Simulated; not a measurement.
# Charge state +1 of P_Si in SiC (P6_3mc), part 2 of 2

One charge state (+1) of a substitutional impurity in SiC (P6_3mc), run in a cell of 108 host atoms with 1 Si taken out and 1 P put in.

Plane-wave PAW DFT, r2SCAN and HSE06; relaxation and single points of a defect supercell at fixed charge in a uniform background.

So far: Starting point; Relaxation, r2SCAN.

In doubt: a hybrid run on one k-point, which bears on gaps, levels and energies.

## Step 3: Relaxing the atoms, HSE06

Level of this step: plane-wave PAW DFT, HSE06; relaxation of all atoms of a supercell at fixed charge in a uniform background; PAW set soft_1.

A change of functional changes the forces, most of all where a carrier localises, so the structure is relaxed again under HSE06.

Contents of qp1.hrelax/input.yaml:

```yaml
crystal:
  checkpoint: "../qp1.relax.run"
  host: checkpoint
total_charge: 1
basis:
  ecutwfc: 420
  xc_grid: 2
hamiltonian:
  xc: hse06
  pseudopotentials: { kind: paw, paw: { folder: soft_1 } }
kpoints:
  mp_grid: { grid: [1, 1, 1], shift: [0.25, 0.25, 0.25] }
scf:
  occupations: { method: fixed }
  max_iter: 100
output:
  forces: true
  charged_corrections:
    epsilon: [7.09, 7.09, 7.35]
    static_epsilon: [10.43, 10.43, 10.95]
    defect_position: [0.666667, 0.666667, 0.499722]
relax:
  f_tol: 0.03
  max_steps: 40
  escape_saddle: false
checkpoint:
  write: "../qp1.hrelax.run"
  compress: false
  write_wavefunctions: true
  write_every: 100000
```

On the command line:

```sh
$ dft run input.yaml --threads 8 --pin off --max-ram 18841MiB --backend cpu --events-out ev --progress --plain --runs-dir out
```

Numbers of over 12 decimals in the logs are rounded to 6 here.

Output:

```text
[...]
Warning: kpoints.mp_grid.shift: disabling space-group detection — at a shift other than 0 and half a step a hybrid functional's run that is held to the crystal's symmetry can end above its lowest state, and by default nothing tells of it, so the full k-mesh [...]
crystal.checkpoint: the structure is that of <dir>, a `relax` run, at its step 6: its result, under r2scan at a charge of 1 e; 108 atoms read, 0 with a starting moment; this deck's functional is hse06; no density is read with it (checkpoint.read); [...]
exact exchange: scf.exx.singularity resolves to wigner_seitz, which cuts the screened interaction at the faces of the exchange supercell's Wigner-Seitz cell, so that each pair interacts once, at the shortest of its separations (the periodic images that this [...]
[...]
davidson cushion auto → on  (no smearing: the cushion is to keep the highest requested band from converging to the state above it; pin scf.eigensolver.cushion to override)
Crystal: 108 atoms, lattice volume = 1116.095 Å³
Basis set: ecut = 420 eV, 21747 PW (Γ), exchange–correlation on 128×128×216 points (8 copies of the dense FFT grid, shifted against one another)
Bands: 324, of which v1, the nominal top of the filled ones, is band 216 counted from 1 (215 counted from 0)
Symmetry: 1 space group operations
k-points: 1
[...]
SCF iter   1: F=—  HF=-48121.688555 eV  |F-HF|=—  |Δ(HF+E_count)|=         —  Δρ=1.39e-1  dr2=2.65e2  ethr=1.00e-1  ⟨swp⟩=6.0  Hψ=1283  notcnv=0
[...]
SCF iter  14: F=-48040.693606 eV  HF=-48040.693606 eV  |F-HF|=8.22e-9  |Δ(HF+E_count)|=   1.33e-8  Δρ=1.01e-6  dr2=1.79e-8  ethr=3.58e-11  ⟨swp⟩=5.0  Hψ=932  notcnv=0
SCF 1 converged in 14 iterations: F = -48040.693606 eV  dr2 = 1.79e-8
[...]
Exchange kernel: α = 0.2500, screened, ω = 0.2079 Å⁻¹, Wigner–Seitz truncation, v(0) = 889.3180 eV·Å³, q-mesh 1×1×1, nearest image of the exchange supercell L = 9.24 Å, pair-density grid 40×40×72, without the augmentation charges, whose exchange is taken in [...]
Frozen-core exchange: fock
[...]
SCF iter   8: F=-48075.286597 eV  HF=-48075.286605 eV  |F-HF|=7.97e-6  |Δ(HF+E_count)|=   4.72e-5  Δρ=9.81e-6  dr2=9.77e-6  ethr=1.88e-8  ⟨swp⟩=4.0  Hψ=947  notcnv=0
SCF 2 stopped early in 8 iterations: F = -48075.286597 eV  dr2 = 9.77e-6
  Residual-converged pass: ⟨swp⟩=4.0  Hψ=873  notcnv=0  max |occ|·‖R‖ = 5.8e-6 eV (tolerance 6.7e-6 eV)  dr2=9.73e-6  dr2_onsite=3.48e-8  max |Δocc| = 0.0e0
hybrid outer 1: dexx = +1.426e-1 eV, tail = 5.45e-5 eV
SCF iter   1: F=—  HF=-48075.285799 eV  |F-HF|=—  |Δ(HF+E_count)|=         —  Δρ=1.27e-5  dr2=2.40e-6  ethr=6.31e-8  ⟨swp⟩=7.0  Hψ=830  notcnv=0
[...]
SCF iter   4: F=-48075.285800 eV  HF=-48075.285800 eV  |F-HF|=2.57e-8  |Δ(HF+E_count)|=   7.10e-8  Δρ=9.14e-7  dr2=3.03e-8  ethr=6.39e-11  ⟨swp⟩=6.0  Hψ=916  notcnv=0
SCF 3 converged in 4 iterations: F = -48075.285800 eV  dr2 = 3.03e-8
[...]
hybrid outer 2: dexx = +6.138e-7 eV, tail = 6.37e-8 eV, Δε = 5.84e-4 eV (about 2.48e-5 eV left of the loop's levels), ΔF = 1.28e-3 eV/Å (tail 6.25e-4)
relax step   1: F+E_penalty+E_count = -48075.28580041 eV  Δ(F+E_penalty+E_count) = +0.000e0 eV  max|allowed force component| = 8.530e-2 eV/Å  Δτ_max = 0.0000 Å  (26 SCF iters, accepted)
[...]
relax step   2: F+E_penalty+E_count = -48075.28638264 eV  Δ(F+E_penalty+E_count) = -5.822e-4 eV  max|allowed force component| = 4.724e-2 eV/Å  Δτ_max = 0.0022 Å  (11 SCF iters, accepted)
[...]
relax step   3: F+E_penalty+E_count = -48075.28655578 eV  Δ(F+E_penalty+E_count) = -1.731e-4 eV  max|allowed force component| = 4.907e-3 eV/Å  Δτ_max = 0.0018 Å  (9 SCF iters, accepted)
hybrid SCF converged: 2 outer / 9 inner (+0 warm-up), last move |dexx| = 1.81e-9 eV, tail = 1.25e-8 eV
Stability not checked: this state was not tested for a lower state beside it, because the functional holds exact exchange (a hybrid, or Hartree-Fock), whose exchange loop this test does not read (fock_operator; see scf.lower_state_search)
Free energy (F): -48075.286556 eV
[...]
Internal energy: -48075.286556 eV  (E = F + TS)
E sigma→0 (E₀):  -48075.286556 eV
Fermi energy:    8.632063 eV
[...]
--- Forces (eV/Å), atoms counted from 1 ---
  atom   1  Si    -0.00023127    -0.00028440    -0.00083566
  atom   2  Si     0.00071234    -0.00025123    -0.00010359
  [... 26 atoms left out ...]
  atom  29  Si     0.00165855    -0.00270002    -0.00180800
  [... 20 atoms left out ...]
  atom  50  Si     0.00079211    -0.00369274    -0.00129303
  [... 2 atoms left out ...]
  atom  53  Si    -0.00455541    -0.00112634    -0.00184786
  [... 5 atoms left out ...]
  atom  59  C      0.00151276     0.00463089    -0.00055171
  [... 11 atoms left out ...]
  atom  71  C      0.00391388    -0.00215616    -0.00119298
  [... 17 atoms left out ...]
  atom  89  Si     0.00298418    -0.00014852    -0.00184356
  [... 8 atoms left out ...]
  atom  98  Si     0.00372517     0.00131381    -0.00124455
  [... 2 atoms left out ...]
  atom 101  P     -0.00009303     0.00004266     0.00061849
  [... 2 atoms left out ...]
  atom 104  C     -0.00055335     0.00037047     0.00490678
  [... 2 atoms left out ...]
  atom 107  C     -0.00340054    -0.00355019    -0.00083171
  [... 1 atom left out ...]
  max |Σ_I F_I| component: 4.13e-5 eV/Å
[...]
--- Band table (eV) ---
[...]
guard bands above this table: 30 of the run's 324 bands. The solve was not asked for them (output.publish_guard_bands: true or output.eigenvalues: true publishes all)
--- Relaxed structure (3 steps of the walk, 3 accepted, 0 SCFs on fresh bases) ---
  F+E_penalty+E_count = -48075.28655578 eV   max|allowed force component| = 4.907e-3 eV/Å
  atoms:
    - { symbol: Si, position: [0.111911, 0.222114, 0.833618] }
    - { symbol: Si, position: [0.222294, 0.111691, 0.332723] }
    [... 26 atoms left out ...]
    - { symbol: Si, position: [-0.000164, 0.665402, 0.499138] }
    [... 20 atoms left out ...]
    - { symbol: Si, position: [0.554517, 0.443217, 0.333517] }
    [... 2 atoms left out ...]
    - { symbol: Si, position: [0.331445, 0.334109, 0.499114] }
    [... 5 atoms left out ...]
    - { symbol: C, position: [0.559366, 0.452104, 0.540561] }
    [... 11 atoms left out ...]
    - { symbol: C, position: [0.559337, 0.774771, 0.540567] }
    [... 17 atoms left out ...]
    - { symbol: Si, position: [0.668666, 0.334239, 0.499138] }
    [... 8 atoms left out ...]
    - { symbol: Si, position: [0.890758, 0.779466, 0.333522] }
    [... 2 atoms left out ...]
    - { symbol: P, position: [0.666800, 0.667296, 0.500125] }
    [... 2 atoms left out ...]
    - { symbol: C, position: [0.666465, 0.667541, 0.379081] }
    [... 2 atoms left out ...]
    - { symbol: C, position: [0.882007, 0.774725, 0.540566] }
    [... 1 atom left out ...]
```

The job ended after 8.2 min (8 threads of Arm Neoverse V2, shared host; peak memory 3.5 GiB; 63 min of CPU time).

No atom moved by 0.005 Å in the relaxation.

The largest force component ends at 0.0049 eV/Å, within the tolerance of 0.03 eV/Å. The energy fell by 0.00 eV.

Neighbours of P101 at the end:

```
atom  distance (Å)
 C71         1.825
 C59         1.826
C107         1.827
C104         1.829
Si29         3.085
Si89         3.085
Si77         3.086
Si65         3.086
Si63         3.087
 Si5         3.087
Si53         3.087
Si98         3.089
Si50         3.090
Si99         3.091
Si51         3.091
Si62         3.091
```

## Step 4: Single point

This run also reports how far each state near the gap is spread.

Contents of qp1.hybq/input.yaml:

```yaml
crystal:
  checkpoint: "../qp1.hrelax.run"
  host: checkpoint
total_charge: 1
basis:
  ecutwfc: 420
  xc_grid: 2
hamiltonian:
  xc: hse06
  pseudopotentials: { kind: paw, paw: { folder: soft_1 } }
kpoints:
  mp_grid: { grid: [1, 1, 1], shift: [0.25, 0.25, 0.25] }
scf:
  occupations: { method: fixed }
  max_iter: 100
output:
  forces: true
  charged_corrections:
    epsilon: [7.09, 7.09, 7.35]
    static_epsilon: [10.43, 10.43, 10.95]
    defect_position: [0.666667, 0.666667, 0.499722]
  eigenvalues: true
  eigenstates: { localisation: true }
  populations: true
checkpoint:
  read: "../qp1.hrelax.run"
  write: "../qp1.hybq.run"
  compress: false
  write_wavefunctions: false
  write_every: 100000
```

Output:

```text
[...]
Crystal: 108 atoms, lattice volume = 1116.095 Å³
Basis set: ecut = 420 eV, 21747 PW (Γ), exchange–correlation on 128×128×216 points (8 copies of the dense FFT grid, shifted against one another)
Bands: 324, of which v1, the nominal top of the filled ones, is band 216 counted from 1 (215 counted from 0)
Symmetry: 1 space group operations
k-points: 1
[...]
Stability of the state it starts from, as read at its close in the unpolarized treatment: not read, because the functional holds exact exchange (a hybrid, or Hartree-Fock), whose exchange loop this test does not read (fock_operator)
[...]
Frozen-core exchange: fock
[...]
SCF iter   2: F=-48075.286556 eV  HF=-48075.286556 eV  |F-HF|=6.21e-9  |Δ(HF+E_count)|=  1.96e-10  Δρ=5.21e-7  dr2=7.05e-9  ethr=2.47e-12 (applied; sched 1.53e-12)  ⟨swp⟩=6.0  Hψ=928  notcnv=0
SCF 1 converged in 2 iterations: F = -48075.286556 eV  dr2 = 7.05e-9
[...]
atom 101  P     -0.00010101     0.00004605     0.00061333
[...]
atom 104  C     -0.00055601     0.00037166     0.00487453
[...]
atom 107  C     -0.00336928    -0.00353005    -0.00082399
  [... 1 atom left out ...]
  max |Σ_I F_I| component: 4.14e-5 eV/Å
[...]
F Makov-Payne    = n/a  (the rows are of the electrons' constant alone; dft place-levels tells what screens the charge)
[...]
--- Band table (eV) ---
[...]
--- Löwdin populations: 108 sites ---
  site symbol       q [e]
     0     Si      2.9521
     1     Si      2.9514
[...]
28     Si      2.9720
[...]
49     Si      2.9571
[...]
52     Si      2.9726
[...]
58      C      4.8916
[...]
70      C      4.8919
[...]
88     Si      2.9720
  [... 8 atoms left out ...]
    97     Si      2.9571
  [... 2 atoms left out ...]
   100      P      3.7157
  [... 2 atoms left out ...]
   103      C      4.9068
  [... 2 atoms left out ...]
   106      C      4.8916
  [... 1 atom left out ...]
  spilling = 0.009967 (of n_electrons = 432.000000)
[key lines of the parts left out:]
Free energy (F): -48075.286556 eV
Fermi energy:    8.632064 eV
```

Elapsed: 2.2 min, on 8 threads; peak memory 3.8 GiB; 17 min of CPU time.

States next to the filling edge at the first k-point, on the run's own zero (eigenstates.tsv). The participation number counts the atoms that a state is spread over, of 108; bands count from 0.

| spin | band | energy (eV) | occupation | participation | largest share on | share |
| --- | --- | --- | --- | --- | --- | --- |
| both | 210 | 8.153 | 2.00 | 65.9 | C36 | 0.03 |
| both | 211 | 8.231 | 2.00 | 71.4 | C44 | 0.03 |
| both | 212 | 8.384 | 2.00 | 76.5 | C7 | 0.03 |
| both | 213 | 8.421 | 2.00 | 73.1 | C24 | 0.03 |
| both | 214 | 8.483 | 2.00 | 69.0 | C91 | 0.03 |
| both | 215 | 8.632 | 2.00 | 77.7 | C12 | 0.02 |
| both | 216 | 12.268 | 0.00 | 78.6 | P101 | 0.03 |
| both | 217 | 12.294 | 0.00 | 88.8 | P101 | 0.02 |
| both | 218 | 12.601 | 0.00 | 88.4 | Si28 | 0.02 |
| both | 219 | 12.631 | 0.00 | 81.8 | Si64 | 0.02 |
| both | 220 | 12.839 | 0.00 | 99.4 | P101 | 0.02 |

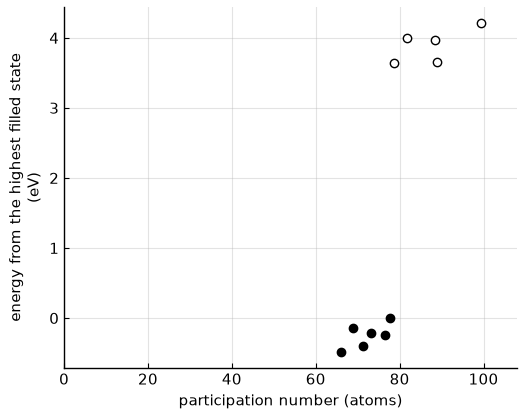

States next to the filling edge at the first k-point: energy against spread. Filled marks are occupied, open marks empty.

Under HSE06 at one point at (¼, ¼, ¼), the highest filled state is spread over 78 of 108 atoms, and the lowest empty one, 3.64 eV above it, is spread over 79 of 108 atoms.

Valence electrons by atom (Löwdin), nearest atoms first, with the excess over far atoms of the same element, which can also hold differences between inequivalent host sites (the log counts sites from 0):

```
atom  distance from the centre (Å)  electrons  excess
P101                          0.01      3.716       -
C104                          1.82      4.907  -0.042
 C59                          1.82      4.892  -0.057
C107                          1.83      4.892  -0.058
 C71                          1.83      4.892  -0.057
Si89                          3.08      2.972   0.011
Si50                          3.08      2.957  -0.003
Si29                          3.08      2.972   0.011
```

## Step 5: Summary of results

- charge: +1
- total moment: none, the run has no spin polarisation
- energy gained in the first finished relaxation of this state as set up: 3.78 eV, from the randomly displaced start
- largest displacement from the ideal sites (HSE06): 0.07 Å, counted against the far atoms
- neighbours of P101 (HSE06): C 1.82, C 1.83, C 1.83, C 1.83, Si 3.08, Si 3.08, Si 3.09, Si 3.09, Si 3.09, Si 3.09, Si 3.09, Si 3.09, Si 3.09, Si 3.09 Å
- move of P101 off its site: 0.01 Å
- highest filled state at the first k-point: spread over 78 of 108 atoms
- lowest empty state at the first k-point: 3.64 eV above it, spread over 79 of 108 atoms

**Reading.** At charge +1 the cell relaxes by 3.78 eV from its start (a figure that depends in part on that start) in its first finished relaxation; after the last one (HSE06) atoms stand up to 0.07 Å from the ideal sites; at the first k-point the highest filled state is spread over 78 of 108 atoms and the lowest empty one lies 3.64 eV above it. The energy fell by 3.776 eV from the randomly displaced start; against the sites as typed, C104 ends farthest off, by 0.06 Å, once the mean shift is taken out. Keep in mind: one k-point off the zone centre stands for the whole zone.

[Logs are printed without paths, hosts, clocks, repeated set-up lines and the standing remarks that a program may print on its own settings, such as how far it seeks lower states.]

[Hosts, paths, dates, database ids (printed as entryN), source tags and the programs' standing remarks are cut or masked in the printed files.]

[A defect's name tells the site on which it was built; relaxed atoms can leave that site.]

[For some hosts the program warned that the k-mesh of the response run may be too coarse for force constants and the static dielectric constant; such warnings are not shown here.]
